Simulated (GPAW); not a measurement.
K2S (Cmcm), K K edge of atom 1, with 6 K at 3.26 to 3.32 Å, 6 S at 3.33 to 3.41 Å and 2 K at 3.42 Å (14-fold, site symmetry 2/m). Method: GPAW, RPBE, full core hole (charged cell), 18-atom cell with 8.3 Å between holes, 3×3×3 k points, dipole transitions, Gaussian full width 0.9 eV up to 4 eV, rising linearly to 3.5 eV at 25 eV.

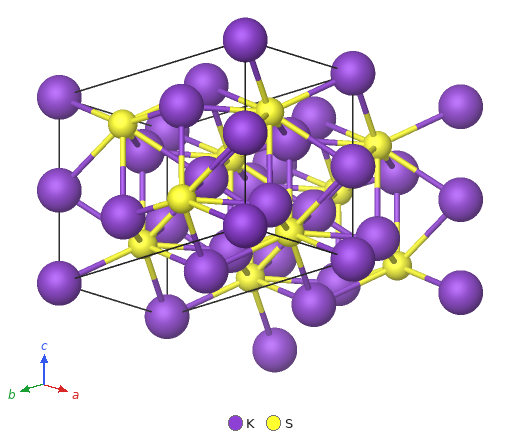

The structure (potassium purple, sulfur yellow). 2×1×1 conventional cells are drawn. Some periodic images of atoms are drawn too.

```xyz
6
Lattice="2.5470 -4.3858 0.0000 2.5470 4.3858 0.0000 0.0000 0.0000 6.5294" Properties=species:S:1:pos:R:3 pbc="T T T"
K     0.0000    0.0000    3.2647
K     0.0000    0.0000    0.0000
K     2.5470   -1.3771    4.8971
K     2.5470    1.3771    1.6323
S     2.5470    1.3947    4.8971
S     2.5470   -1.3947    1.6323
```

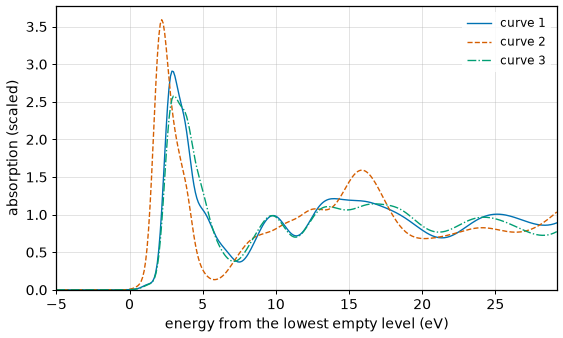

Energy from the lowest empty level; a common scale on which the isotropic spectrum has a mean of 1 over the first 20 eV.

Question: The curves are for the electric vector along different Cartesian axes of the cell as given, averaged over the symmetry-equivalent atoms. Which is which?

Curve 1: along y, main maxima 2.9 eV (2.91), 14.0 eV (1.21) and 25.1 eV (1.01). Curve 2: along z, main maxima 2.2 eV (3.59) and 15.9 eV (1.59). Curve 3: along x, main maxima 3.0 eV (2.58), 9.7 eV (0.99) and 16.7 eV (1.14). A K edge sees empty p states on the absorber. Each direction probes the empty orbitals that point along it. The crystal has 2 inequivalent K sites and not all are shown here, while a measurement adds them all. The mesh is coarse (0.30 Å⁻¹ between points), so small maxima may be mesh ripples.

Measured cost of the runs behind these results (GPAW, RPBE, K2S, cutoff 430 eV), all on 4 MPI ranks of Arm Neoverse V2, shared host:

| run | atoms | k-mesh | spectrum's k-mesh | empty bands | core hole | wall time |
| --- | --- | --- | --- | --- | --- | --- |
| SCF | 6 | 6×6×4 | – | – | – | 19 s |
| core-level spectrum | 18 | 3×3×3 | 3×3×3 | 262 | FCH | 10 min |

[Banner, clock and machine lines of the logs are left out without a mark of their own.]

[Logs are printed without paths, hosts, clocks, repeated set-up lines and the standing remarks that a program may print on its own settings, such as how far it seeks lower states.]

[Hosts, paths, dates, database ids (printed as entryN), source tags and the programs' standing remarks are cut or masked in the printed files.]

[Lists of maxima count a maximum above −3 eV only where it reaches 4 % of the highest in the window and stands out from its surroundings by 2 % of it (1.5 % where it reaches 55 %); shoulders and weaker maxima are passed over, and of the rest the first, up to two pre-edge ones and the few strongest are named.]
